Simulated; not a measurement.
# YNi4B: one candidate structure

Where does YNi4B go from the start given, structure reported for this formula (P6/mmm, No. 191)?

Method: DFT PBE, scalar-relativistic, plane waves, PAW.

1 further run of the same task is left out (it didn't finish).

### 1 Starting point

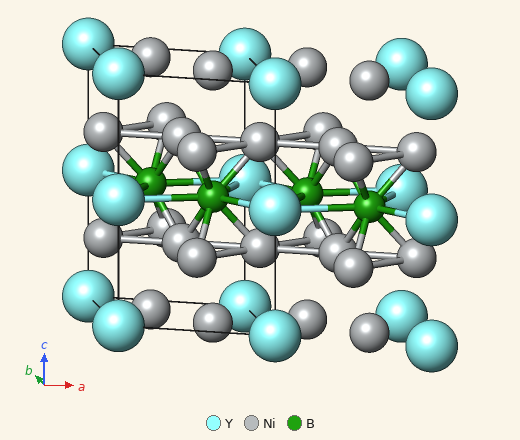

The starting structure, seen slightly off an axis (yttrium light teal, nickel light grey, boron green). 2×1×1 cells are drawn. Atoms on the faces are drawn again on the opposite ones.

Structure file:

```cif
data_structure
_symmetry_space_group_name_H-M 'P6/mmm'
_symmetry_Int_Tables_number 191
_cell_length_a 4.4977
_cell_length_b 4.4977
_cell_length_c 6.9420
_cell_angle_alpha 90.000
_cell_angle_beta 90.000
_cell_angle_gamma 120.000
_cell_volume 121.62
loop_
_atom_site_label
_atom_site_type_symbol
_atom_site_symmetry_multiplicity
_atom_site_Wyckoff_symbol
_atom_site_fract_x
_atom_site_fract_y
_atom_site_fract_z
_atom_site_occupancy
Y1 Y 1 a 0.00000 0.00000 0.00000 1
Y2 Y 1 b 0.00000 0.00000 0.50000 1
Ni1 Ni 2 c 0.33333 0.66667 0.00000 1
Ni2 Ni 6 i 0.50000 0.00000 0.29000 1
B1 B 2 d 0.33333 0.66667 0.50000 1
```

### 2 Probe: one point at the start

The input, input.yaml:

```yaml
crystal:
  lattice:
    - [4.4976989354, 0.0, 0.0]
    - [-2.2488494677, 3.8951215366, 0.0]
    - [0.0, 0.0, 6.942]
  atoms:
    - { symbol: "Y", position: [0.0, 0.0, 0.0] }
    - { symbol: "Y", position: [0.0, 0.0, 0.5] }
    - { symbol: Ni, position: [0.3333333333, 0.6666666667, 0.0], spin: 2.0 }
    - { symbol: Ni, position: [0.6666666667, 0.3333333333, 0.0], spin: 2.0 }
    - { symbol: Ni, position: [0.5, 0.0, 0.29], spin: 2.0 }
    - { symbol: Ni, position: [0.5, 0.5, 0.29], spin: 2.0 }
    - { symbol: Ni, position: [0.0, 0.5, 0.29], spin: 2.0 }
    - { symbol: Ni, position: [0.0, 0.5, 0.71], spin: 2.0 }
    - { symbol: Ni, position: [0.5, 0.5, 0.71], spin: 2.0 }
    - { symbol: Ni, position: [0.5, 0.0, 0.71], spin: 2.0 }
    - { symbol: B, position: [0.3333333333, 0.6666666667, 0.5] }
    - { symbol: B, position: [0.6666666667, 0.3333333333, 0.5] }
basis:
  ecutwfc: 420
kpoints:
  mp_grid: { grid: [6, 6, 4] }
hamiltonian:
  xc: pbe
scf:
  occupations: { method: gaussian, width: 0.1 }
  lower_state_search: "off"
output:
  forces: true
  stress: true
  eigenvalues: true
  populations: true
magnetization:
  spin_polarized: true
```

The run is started by

```console
> dft run input.yaml --threads 1 --pin off --max-ram 2560MiB --backend cpu --events-out ev --progress --plain --runs-dir out
```

Output (excerpt; [...] marks lines left out):

```text
Warning: RAYON_NUM_THREADS=1 ignored (pool sized by the plan → 1); use --threads N
[...]
Pseudopotentials: kind: paw
Pseudopotential: Y, paw, valence charge 11, recommended cutoff 420 eV (normal), Y.paw
Pseudopotential: Ni, paw, valence charge 18, recommended cutoff 420 eV (normal), Ni.paw
Pseudopotential: B, paw, valence charge 3, recommended cutoff 420 eV (normal), B.paw
Functional definition: PBE
[...]
Crystal: 12 atoms, lattice volume = 121.617 Å³
Basis set: ecut = 420 eV, 2405 PW (Γ), exchange–correlation on 64×64×96 points (8 copies of the dense FFT grid, shifted against one another)
Bands: 113, of which v1, the nominal top of the filled ones, is band 86 counted from 1 (85 counted from 0)
Symmetry: 24 space group operations
Space group: P6/mmm (ITA 191), of the structure as read, at distance tolerance 5.0e-5 Å
Magnetic group: BNS 191.233 (UNI 1463), of the structure as read, at distance tolerance 5.0e-5 Å
k-points: 21 of 144
[...]
Starting moments: Σ|m| = 16 μB on 8 of 12 sites
[...]
SCF iter   1: F=—  HF=-54726.805805 eV  |F-HF|=—  |Δ(HF+E_count)|=         —  Δρ=2.04e-1 (↑2.04e-1 ↓8.80e-2)  dr2=2.52e1  dr2_m=2.15e1  M=5.069 μB ∫|m|=6.790 μB  β_m=0.30  ethr=3.10e-3  ⟨swp⟩=5.3  Hψ=15986  notcnv=0  defer=143
[...]
spin=Collinear: Kerker preconditioning applied to the charge; magnetization (m = ρ↑ − ρ↓) channel mixes plain (no charge-response kernel on spin).
[...]
WARN: the starting moments were not kept: the SCF closed with an absolute magnetisation of 3.0e-5 μB, where they sum to 16 μB in size (8 sites). That is at most 0.1 of that sum. Measured as dr2_m measures the in/out step, that magnetisation stands 1.7e-10 eV from none, at or under the [...]
SCF converged after 18 iterations
Magnetization: -0.0000 μB (86.0000 up, 86.0000 down)
Absolute magnetization: 0.0000 μB (∫|ρ↑−ρ↓|, with the PAW one-centre terms)
Spin contamination: 0.0000 ħ² per cell (⟨S²⟩ above its minimum at these occupations)
[...]
Free energy (F): -54728.288789 eV
[...]
E sigma→0 (E₀):  -54728.283317 eV
Entropy (-TS):   -0.010943 eV (-0.912 meV/atom)
Fermi energy:    20.166183 eV
[...]
--- Forces (eV/Å), atoms counted from 1 ---
  atom   1  Y      0.00000000     0.00000000     0.00000000
  atom   2  Y      0.00000000     0.00000000     0.00000000
  atom   3  Ni     0.00000000    -0.00000000     0.00000000
  atom   4  Ni     0.00000000     0.00000000    -0.00000000
  atom   5  Ni     0.00000000    -0.00000000    -0.96200917
  atom   6  Ni     0.00000000    -0.00000000    -0.96200917
  atom   7  Ni     0.00000000    -0.00000000    -0.96200917
  atom   8  Ni    -0.00000000     0.00000000     0.96200917
[...]
--- Stress (GPa, compression-positive) ---
       64.447632       0.000000       0.000000
        0.000000      64.447632       0.000000
        0.000000       0.000000      35.653015
  P = ⅓ Tr σ = 54.8494 GPa (548.494 kbar)
--- Band table (eV; the first three rows and the last of 42) ---
[...]
--- Löwdin populations: 12 sites ---
  site symbol       q [e]    m [muB]
     0      Y     11.2601     0.0000
     1      Y     11.0134     0.0000
     2     Ni     17.7422     0.0000
     3     Ni     17.7422     0.0000
     4     Ni     17.5561    -0.0000
     5     Ni     17.5561    -0.0000
     6     Ni     17.5561    -0.0000
     7     Ni     17.5561    -0.0000
     8     Ni     17.5561    -0.0000
     9     Ni     17.5561    -0.0000
    10      B      3.8389     0.0000
    11      B      3.8389     0.0000
  spilling = 0.007137 (of n_electrons = 172.000000)
```

It took 2.2 min on 1 thread of Arm Neoverse N1, shared host; peak memory 0.72 GiB.

Site by site:

| atom | Löwdin electrons |
| --- | --- |
| Y1 | 11.26 |
| Y2 | 11.01 |
| Ni3 | 17.74 |
| Ni4 | 17.74 |
| Ni5 | 17.56 |
| Ni6 | 17.56 |
| Ni7 | 17.56 |
| Ni8 | 17.56 |
| Ni9 | 17.56 |
| Ni10 | 17.56 |
| B11 | 3.84 |
| B12 | 3.84 |

The Löwdin counts miss 1.23 of the 172 electrons, which the atomic orbitals do not span, so they are no charges.

The probe gives pressure 54.8 GPa, largest force 0.96 eV/Å, gap on this mesh none (metal). Stress or forces are large, so a loose relaxation on a coarse mesh comes first.

### 3 Rough relaxation on the coarse mesh

The input, input.yaml:

```yaml
crystal:
  lattice:
    - [4.4976989354, 0.0, 0.0]
    - [-2.2488494677, 3.8951215366, 0.0]
    - [0.0, 0.0, 6.942]
  atoms:
    - { symbol: "Y", position: [0.0, 0.0, 0.0] }
    - { symbol: "Y", position: [0.0, 0.0, 0.5] }
    - { symbol: Ni, position: [0.3333333333, 0.6666666667, 0.0] }
    - { symbol: Ni, position: [0.6666666667, 0.3333333333, 0.0] }
    - { symbol: Ni, position: [0.5, 0.0, 0.29] }
    - { symbol: Ni, position: [0.5, 0.5, 0.29] }
    - { symbol: Ni, position: [0.0, 0.5, 0.29] }
    - { symbol: Ni, position: [0.0, 0.5, 0.71] }
    - { symbol: Ni, position: [0.5, 0.5, 0.71] }
    - { symbol: Ni, position: [0.5, 0.0, 0.71] }
    - { symbol: B, position: [0.3333333333, 0.6666666667, 0.5] }
    - { symbol: B, position: [0.6666666667, 0.3333333333, 0.5] }
basis:
  ecutwfc: 420
kpoints:
  mp_grid: { grid: [6, 6, 4] }
hamiltonian:
  xc: pbe
scf:
  occupations: { method: gaussian, width: 0.1 }
  lower_state_search: "off"
output:
  forces: true
  stress: true
  eigenvalues: true
relax:
  adjacent_minimum: "off"
  f_tol: 0.04
  max_steps: 70
  cell: { stress_tol: 0.4 }
```

The run is started by

```console
> dft run input.yaml --threads 1 --pin off --max-ram 2560MiB --backend cpu --events-out ev --progress --plain --runs-dir out
```

Output:

```text
Warning: RAYON_NUM_THREADS=1 ignored (pool sized by the plan → 1); use --threads N
Engine: dft, aarch64-unknown-linux-gnu
[... 5 set-up lines as earlier in the session ...]
  parameter kappa = 0.804
  parameter beta = 0.06672455060314922
  exchange = pbe_x(kappa = kappa, mu = beta*pi^2/3)
  correlation = pbe_c(beta = beta)
Crystal: 12 atoms, lattice volume = 121.617 Å³
Basis set: ecut = 420 eV, 2405 PW (Γ), exchange–correlation on 64×64×96 points (8 copies of the dense FFT grid, shifted against one another)
Bands: 104, of which v1, the nominal top of the filled ones, is band 86 counted from 1 (85 counted from 0)
[... 2 set-up lines as earlier in the session ...]
k-points: 21 of 144
Non-local potential: Y, projectors of the file, l = 0: 3, l = 1: 2, l = 2: 2, l = 3: 1
Non-local potential: Ni, projectors of the file, l = 0: 3, l = 1: 2, l = 2: 3, l = 3: 1
Non-local potential: B, projectors of the file, l = 0: 2, l = 1: 2, l = 2: 1
PAW form: soft (Blöchl's): semilocal exchange-correlation on the pseudo side does not see the compensation charge
PAW one-centre angular grid: Y, 590 points (default); XC on 64 Gauss nodes
PAW one-centre angular grid: Ni, 590 points (default); XC on 64 Gauss nodes
PAW one-centre angular grid: B, 110 points (default); XC on 64 Gauss nodes
Initial density: superposition of atomic densities (neutral atoms: chi_scale 0, normalization atom), corrected by the library's trained network
Initial wavefunctions: pseudopotential atomic-orbital guess
Functional: x = pbe(κ = 0.804, μ = 0.2195149727645171), c = pbe(β = 0.06672455060314922)
SCF iter   1: F=—  HF=-54728.291120 eV  |F-HF|=—  |Δ(HF+E_count)|=         —  Δρ=4.64e-3  dr2=8.17e-3  ethr=1.77e-3  ⟨swp⟩=5.1  Hψ=7272  notcnv=0  defer=72
preconditioner: auto → Kerker (q_TF=auto, 2.891 Å⁻¹)  [metal: Δε(μ)=0.080 eV  Ē_g=9.362 eV  σ=0.100 eV  W_gap=0.43  n_scr=42 (ndim 8)  ℏωp=34.3 eV  f_vac=0.000  D(μ)=1.97/eV (n_scr^D=8)]
SCF iter   2: F=—  HF=-54728.288958 eV  |F-HF|=—  |Δ(HF+E_count)|=   2.16e-3  Δρ=1.94e-3  dr2=1.92e-3  ethr=4.75e-6  ⟨swp⟩=2.0  Hψ=3941  notcnv=0  defer=77
SCF iter   3: F=—  HF=-54728.288886 eV  |F-HF|=—  |Δ(HF+E_count)|=   7.23e-5  Δρ=5.90e-4  dr2=4.64e-4  ethr=1.11e-6  ⟨swp⟩=1.3  Hψ=1991  notcnv=0  defer=77
SCF iter   4: F=—  HF=-54728.288856 eV  |F-HF|=—  |Δ(HF+E_count)|=   2.99e-5  Δρ=1.70e-4  dr2=6.93e-5  ethr=2.70e-7  ⟨swp⟩=2.2  Hψ=2696  notcnv=0  defer=77
SCF iter   5: F=—  HF=-54728.288789 eV  |F-HF|=—  |Δ(HF+E_count)|=   6.63e-5  Δρ=4.89e-5  dr2=3.92e-6  ethr=4.03e-8  ⟨swp⟩=1.8  Hψ=2493  notcnv=0  defer=77
SCF iter   6: F=—  HF=-54728.288789 eV  |F-HF|=—  |Δ(HF+E_count)|=   4.46e-7  Δρ=2.10e-5  dr2=7.03e-7  ethr=2.28e-9  ⟨swp⟩=2.1  Hψ=3184  notcnv=0  defer=77
SCF iter   7: F=-54728.288789 eV  HF=-54728.288789 eV  |F-HF|=3.99e-8  |Δ(HF+E_count)|=   5.71e-8  Δρ=7.30e-6  dr2=5.08e-8  ethr=5.81e-11  ⟨swp⟩=8.6  Hψ=10386  notcnv=0
SCF 1 converged in 7 iterations: F = -54728.288789 eV  dr2 = 5.08e-8
relax step   1: F+E_penalty+E_count = -54728.28878893 eV  Δ(F+E_penalty+E_count) = +0.000e0 eV  max|allowed force component| = 9.620e-1 eV/Å  Δτ_max = 0.0000 Å  P = +54.849 GPa  Ω = 121.617 Å³  (7 SCF iters, dr2 threshold 1.00e-7 eV, accepted)
[... from here on, the SCF cycles and remarks between the steps are left out ...]
relax step   2: F+E_penalty+E_count = -54731.75663234 eV  Δ(F+E_penalty+E_count) = -3.468e0 eV  max|allowed force component| = 4.115e-1 eV/Å  Δτ_max = 0.0048 Å  P = +21.151 GPa  Ω = 135.068 Å³  energy of the carried Pulay correction = -9.259e-3 eV  (8 SCF iters, dr2 threshold 1.20e-6 eV, accepted)
relax step   3: F+E_penalty+E_count = -54732.67853156 eV  Δ(F+E_penalty+E_count) = -9.219e-1 eV  max|allowed force component| = 7.868e-2 eV/Å  Δτ_max = 0.0017 Å  P = +4.750 GPa  Ω = 144.954 Å³  energy of the carried Pulay correction = -1.547e-2 eV  (7 SCF iters, dr2 threshold 1.20e-6 eV, accepted)
relax step   4: F+E_penalty+E_count = -54732.75046294 eV  Δ(F+E_penalty+E_count) = -7.193e-2 eV  max|allowed force component| = 2.739e-2 eV/Å  Δτ_max = 0.0012 Å  P = +0.408 GPa  Ω = 148.152 Å³  energy of the carried Pulay correction = -1.738e-2 eV  (6 SCF iters, dr2 threshold 1.20e-6 eV, accepted)
relax step   5: F+E_penalty+E_count = -54732.75333744 eV  Δ(F+E_penalty+E_count) = -2.874e-3 eV  max|allowed force component| = 3.780e-2 eV/Å  Δτ_max = 0.0014 Å  P = -0.169 GPa  Ω = 148.602 Å³  energy of the carried Pulay correction = -1.765e-2 eV  (6 SCF iters, dr2 threshold 1.20e-6 eV, accepted)
relax step   6: F+E_penalty+E_count = -54732.75384906 eV  Δ(F+E_penalty+E_count) = -5.116e-4 eV  max|allowed force component| = 1.668e-2 eV/Å  Δτ_max = 0.0056 Å  P = -0.127 GPa  Ω = 148.661 Å³  energy of the carried Pulay correction = -1.769e-2 eV  (6 SCF iters, dr2 threshold 5.41e-7 eV, accepted)
relax step   7: F+E_penalty+E_count = -54732.75427895 eV  Δ(F+E_penalty+E_count) = -4.299e-4 eV  max|allowed force component| = 3.942e-4 eV/Å  Δτ_max = 0.0013 Å  P = -0.055 GPa  Ω = 148.571 Å³  energy of the carried Pulay correction = -1.763e-2 eV  (6 SCF iters, dr2 threshold 4.28e-7 eV, accepted)
relax step   8: F+E_penalty+E_count = -54732.84813035 eV  Δ(F+E_penalty+E_count) = -9.385e-2 eV  max|allowed force component| = 4.447e-3 eV/Å  Δτ_max = 0.0000 Å  P = +1.265 GPa  Ω = 148.571 Å³  stress off target by 1.74e0 GPa  SCF on the basis re-selected at this cell (its energy is not comparable with the rows above)  (7 SCF iters)
relax step   9: F+E_penalty+E_count = -54732.85625671 eV  Δ(F+E_penalty+E_count) = -8.126e-3 eV  max|allowed force component| = 4.362e-3 eV/Å  Δτ_max = 0.0049 Å  P = +0.164 GPa  Ω = 149.667 Å³  energy of the carried Pulay correction = -4.776e-4 eV  (6 SCF iters, dr2 threshold 1.20e-6 eV, accepted)
relax step  10: F+E_penalty+E_count = -54732.85669965 eV  Δ(F+E_penalty+E_count) = -4.429e-4 eV  max|allowed force component| = 4.310e-3 eV/Å  Δτ_max = 0.0000 Å  P = +0.157 GPa  Ω = 149.667 Å³  stress off target by 2.33e-1 GPa  SCF on the basis re-selected at this cell (its energy is not comparable with the rows above)  (6 SCF iters)
basis re-selected at this cell: Δ(F+E_penalty+E_count) = -4.429e-4 eV, ΔP = -0.008 GPa vs the last step (what re-selecting the basis moved, of the pressure what is left beyond the Pulay correction that the steps carried, after the strain that the cell walked since its last selection, with what the two solves' SCF thresholds leave and, on support functions, any second-order correction that the steps lacked; it is no measure of the basis error at this ecutwfc). This SCF's stress stands 2.33e-1 GPa from its target on what of the cell is left free (relax.cell.stress_tol is 4.00e-1 GPa) and its largest allowed force component is 4.31e-3 eV/Å (relax.f_tol is 4.00e-2 eV/Å): within both
SCF converged after 6 iterations
Free energy (F): -54732.856700 eV
Harris-Foulkes:  -54732.856700 eV  (|F-HF|=1.46e-11)
Internal energy: -54732.847525 eV  (E = F + TS)
E sigma→0 (E₀):  -54732.852113 eV
Entropy (-TS):   -0.009174 eV (-0.765 meV/atom)
Fermi energy:    15.726213 eV
--- Per-component energies (eV) ---
  E_band       = -2667.761144
  E_kinetic    = 2978.191924
  E_local      = -34265.802785  (includes V_loc(G=0)·N_el)
  E_nonlocal   = 5202.122710
  E_hartree    = 14545.743966
  E_xc         = -1095.537477
  E_vxc        = -1357.531862  (∫ρ·V_xc dr)
  E_paw        = -18846.109456  (= ΣΔE_a)
  E_vpaw       = -4316.234285  (= ΣTr[D̂ρ^β])
  E_aug_tail   = 0.004210  (compensation charges beyond the density's cutoff)
  E_ewald      = -23251.460619
  E_smearing   = -0.009174  (= −TS)
  E_closure    = 0.000000  (closes the sum)
  Σ components = -54732.856700   (vs F -54732.856700, Δ=0.00e0)
--- Forces (eV/Å), atoms counted from 1 ---
  atom   1  Y     -0.00000000     0.00000000     0.00000000
  atom   2  Y      0.00000000    -0.00000000     0.00000000
  atom   3  Ni     0.00000000    -0.00000000    -0.00000000
  atom   4  Ni    -0.00000000     0.00000000     0.00000000
  atom   5  Ni     0.00000000    -0.00000000    -0.00431028
  atom   6  Ni     0.00000000    -0.00000000    -0.00431028
  atom   7  Ni     0.00000000     0.00000000    -0.00431028
  atom   8  Ni     0.00000000    -0.00000000     0.00431028
  atom   9  Ni     0.00000000     0.00000000     0.00431028
  atom  10  Ni     0.00000000     0.00000000     0.00431028
  atom  11  B     -0.00000000    -0.00000000    -0.00000000
  atom  12  B      0.00000000     0.00000000     0.00000000
  max |Σ_I F_I| component: 2.83e-17 eV/Å
--- Stress (GPa, compression-positive) ---
        0.233304      -0.000000       0.000000
        0.000000       0.233304      -0.000000
        0.000000      -0.000000       0.003211
  P = ⅓ Tr σ = 0.1566 GPa (1.566 kbar)
--- Band table (eV; the first three rows and the last of 21) ---
  k-point 0: bands = ["-87.6201", "-87.6192", "-87.6030", "-87.6030", "-87.6023", "-87.6023", "-86.9098", "-86.9079", "-48.1810", "-48.1789", "-48.0748", "-48.0684", "-48.0586", "-48.0586", "-48.0525", "-48.0525", "-48.0509", "-48.0509", "-48.0455", "-48.0455", "-47.8783", "-47.8783", "-47.8773", "-47.8773", "-47.8323", "-47.8315", "-47.4270", "-47.4270", "-47.2604", "-47.2604", "-47.2464", "-47.2464", "-26.3642", "-26.2554", "-6.6679", "-6.3897", "-6.3897", "-6.3440", "-6.3440", "-6.2405", "5.3473", "8.7530", "9.1256", "9.9524", "10.3762", "10.3762", "11.5849", "11.7312", "12.0969", "12.2406", "12.2406", "12.4818", "12.4818", "12.6051", "12.6757", "12.8328", "12.8328", "12.9569", "12.9569", "13.5156", "13.5156", "13.8584", "13.8584", "13.9371", "14.1027", "14.1027", "14.2580", "14.2718", "14.2718", "14.3374", "14.4063", "14.4063", "14.5578", "14.5578", "14.5793", "14.6998", "14.6998", "14.7073", "14.7323", "14.7323", "15.3432", "15.3432", "15.3915", "15.3915", "15.4483", "15.4559", "15.8273", "16.0508", "16.0508", "16.6281", "16.6281", "16.7499", "16.7499", "17.0780", "17.4646", "20.2182", "20.2182", "20.8663", "21.8608", "21.8608", "21.8739", "22.0277", "22.0277", "22.3579"]
[... 3 lines left out ...]
--- Relaxed structure (8 steps of the walk, 8 accepted, 2 SCFs on fresh bases) ---
  F+E_penalty+E_count = -54732.85669965 eV   max|allowed force component| = 4.310e-3 eV/Å   (the final SCF, on the basis selected at the relaxed cell)
  cell:  # Å, volume = 149.6673 Å³
    - [4.981654176834272, 0.0, -1.7556502391370375e-33]
    - [-2.490827088417136, 4.3142390700073365, 7.982019951952068e-18]
    - [-2.7097687362334132e-33, 1.4225790385632255e-17, 6.963843594109021]
  atoms:
    - { symbol: Y, position: [9.094920013828532e-35, 2.036802742558414e-34, -2.6030014704828208e-20] }
    - { symbol: Y, position: [-1.925929944387236e-34, -3.851859888774472e-34, 0.5] }
    - { symbol: Ni, position: [0.3333333333333333, 0.6666666666666667, -2.6030014704828232e-20] }
    - { symbol: Ni, position: [0.6666666666666667, 0.3333333333333333, -2.603001470482804e-20] }
    - { symbol: Ni, position: [0.5000000000000001, 8.732758255424497e-20, 0.2926480663488069] }
    - { symbol: Ni, position: [0.5, 0.5, 0.2926480663488069] }
    - { symbol: Ni, position: [-5.599364072489543e-17, 0.5, 0.2926480663488069] }
    - { symbol: Ni, position: [-5.667736387892368e-17, 0.5, 0.7073519336511929] }
    - { symbol: Ni, position: [0.5, 0.5, 0.7073519336511929] }
    - { symbol: Ni, position: [0.5000000000000001, -8.732758255424517e-20, 0.7073519336511929] }
    - { symbol: B, position: [0.3333333333333333, 0.6666666666666667, 0.5] }
    - { symbol: B, position: [0.6666666666666667, 0.3333333333333333, 0.5] }
```

Run time: 6 min. Hardware: 1 thread of Arm Neoverse N1, shared host; peak memory 0.59 GiB.

Relaxation path:

| step | energy from step 1 (eV/cell) | largest force component (eV/Å) | pressure (GPa) | volume (Å³) |
| --- | --- | --- | --- | --- |
| 1 | 0.0000 | 0.9620 | 54.85 | 121.62 |
| 2 | -3.4678 | 0.4115 | 21.15 | 135.07 |
| 3 | -4.3897 | 0.0787 | 4.75 | 144.95 |
| 4 | -4.4617 | 0.0274 | 0.41 | 148.15 |
| 5 | -4.4645 | 0.0378 | -0.17 | 148.60 |
| 6 | -4.4651 | 0.0167 | -0.13 | 148.66 |
| 7 | -4.4655 | 0.0004 | -0.06 | 148.57 |
| 8 | -4.5593 | 0.0044 | 1.26 | 148.57 |
| 9 | -4.5675 | 0.0044 | 0.16 | 149.67 |
| 10 | -4.5679 | 0.0043 | 0.16 | 149.67 |

Step 1 is the start. Steps 8, 10 each repeat the geometry before them on a plane-wave basis chosen anew, so the energy can jump there without any move.

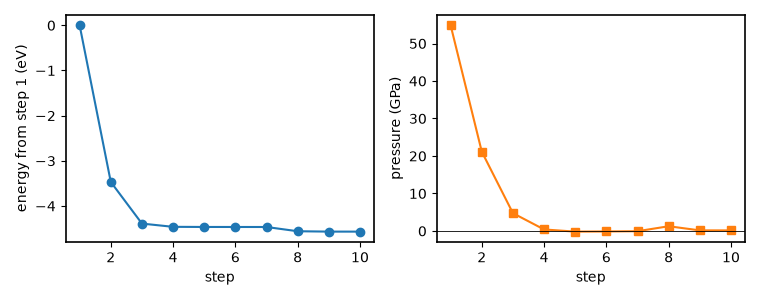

Energy and pressure along the relaxation.

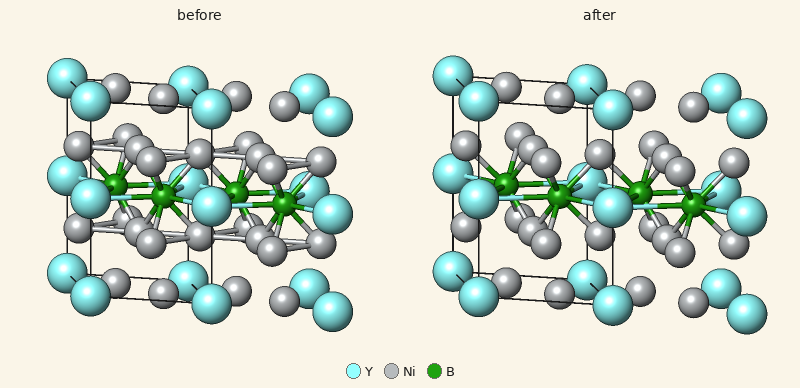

The structure before (left) and after (right) the relaxation, drawn at the same scale.

|  | before | after | change |
| --- | --- | --- | --- |
| a (Å) | 4.498 | 4.982 | +10.8 % |
| b (Å) | 4.498 | 4.982 | +10.8 % |
| c (Å) | 6.942 | 6.964 | +0.3 % |
| volume (Å³/atom) | 10.13 | 12.47 | +23.1 % |
| shortest distance (Å) | 1.952 | 2.038 | +4.4 % |
| space group (0.01 Å) | P6/mmm | P6/mmm | same |

The run keeps the 24 symmetry operations of the start, so it could not have lowered the symmetry.

(Part 1 of 2 ends here.)
